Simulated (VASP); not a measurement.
# Atoms in V₄GaS₈

V₄GaS₈ in the cubic space group F4̄3m; a = 9.414 Å. Cell and atoms were relaxed with LDA in VASP.

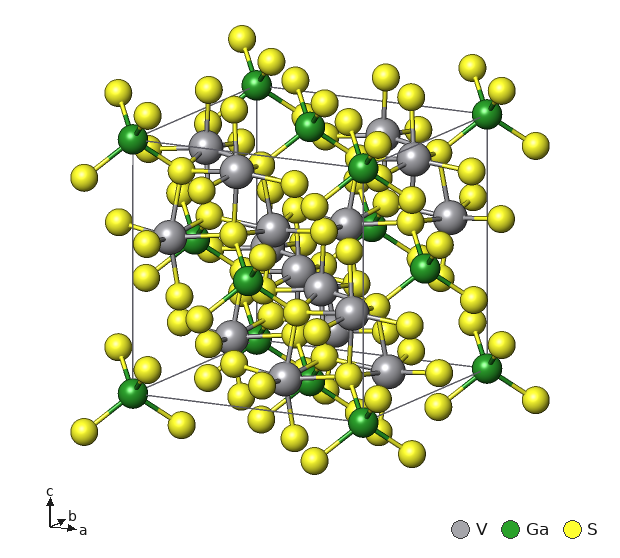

Thin lines mark the conventional cell. Atoms beyond the cell are drawn where they complete the neighbours of those inside.

Each V has six S neighbours, three at 2.24 Å and three at 2.47 Å. Each Ga has four S neighbours, 2.24 Å away, at the corners of a regular tetrahedron. No two GaS₄ tetrahedra have an atom in common. The bonds link all atoms into one three-dimensional net.

With 4 formula units in a cell of 834.3 Å³ the density is 4.22 g/cm³.

The run (VASP, cell relaxation, LDA, spin-polarised, V4GaS8, 13 atoms, k-mesh 4×4×4, cutoff 450 eV) took 4.1 min on 8 MPI ranks of AMD EPYC 7R43 (Zen 3), shared host.
